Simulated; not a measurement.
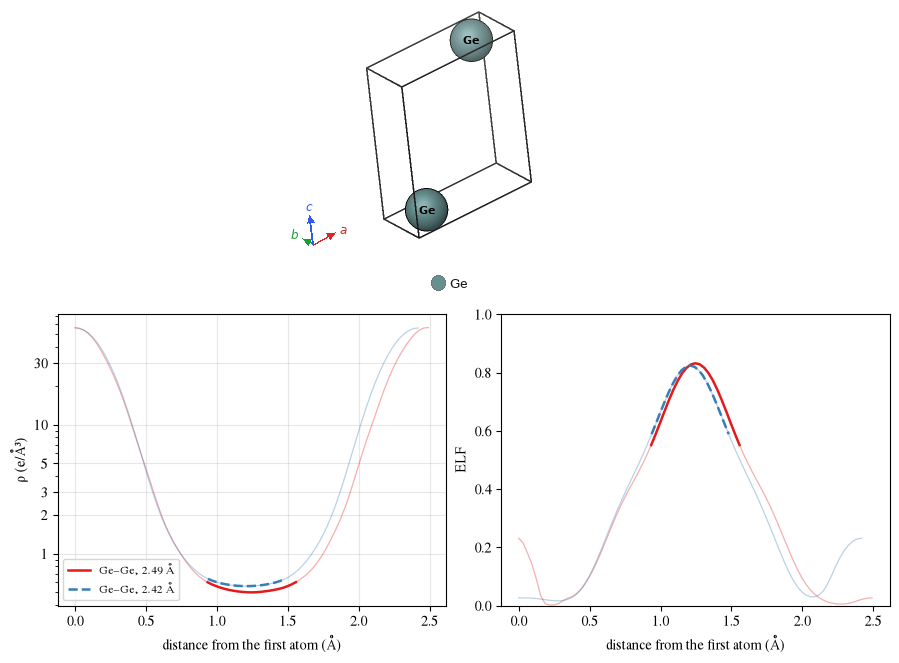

Figure 1: Ge. Valence charge density (pseudo) and ELF along straight lines between neighbouring atoms. Thin, pale parts lie inside the atomic spheres. The structure is drawn too.

Space group P-1; changed on purpose from its base cell (cell strained at random at fixed volume).

Computed with an electronic-structure code, Kohn-Sham DFT of a periodic cell, r2SCAN0, spin-orbit coupling, built-in PAW.

In a PAW calculation such maps are meaningful between the atoms, not at the nuclei.

The calculation's input:

```
crystal:
  lattice:
    - [-0.033102, 2.829855, 2.806795]
    - [2.763855, -0.016012, 2.789705]
    - [2.811693, 2.860602, -0.063849]
  atoms:
    - { symbol: Ge, position: [0.75, 0.75, 0.75] }
    - { symbol: Ge, position: [0.5, 0.5, 0.5] }
hamiltonian:
  xc: r2scan0
  pseudopotentials: { kind: paw_fr }
magnetization:
  noncollinear: true
  spin_orbit: true
kpoints:
  mp_grid: { grid: [4, 4, 4] }
scf:
  occupations: { method: gaussian, width: 0.05 }
output:
  forces: true
  stress: true
  eigenvalues: true
  write_density: true
  write_potential: true
  elf: true
  volumetric_format: npy
```

Run with:

```sh
dft run input.yaml --threads 2 --pin off --max-ram 5632MiB --backend cpu --events-out ev --progress --plain --runs-dir out
```

Below, planes, directions and counts refer to the conventional cell (a = 3.93 Å, b = 3.99 Å, c = 4.01 Å, α = 60.71°, β = 61.37°, γ = 60.56°).

Question: What kind of bonding do the profiles show?

Answer: Ge–Ge (2.49 Å): ρ at the midpoint is about 0.5 e/Å³; the ELF peaks at about 0.85 between the atoms (a shared electron pair).
Ge–Ge (2.42 Å): ρ at the midpoint is about 0.56 e/Å³; the ELF peaks at about 0.80 between the atoms; a covalent bond.

Timing: the r2SCAN0 single point with spin-orbit coupling behind this (2 atoms in its input) took 3 min on 2 threads of Arm Neoverse V2, with a peak memory of 2.8 GiB. The host was shared, so the time is rough. The program was a development build.
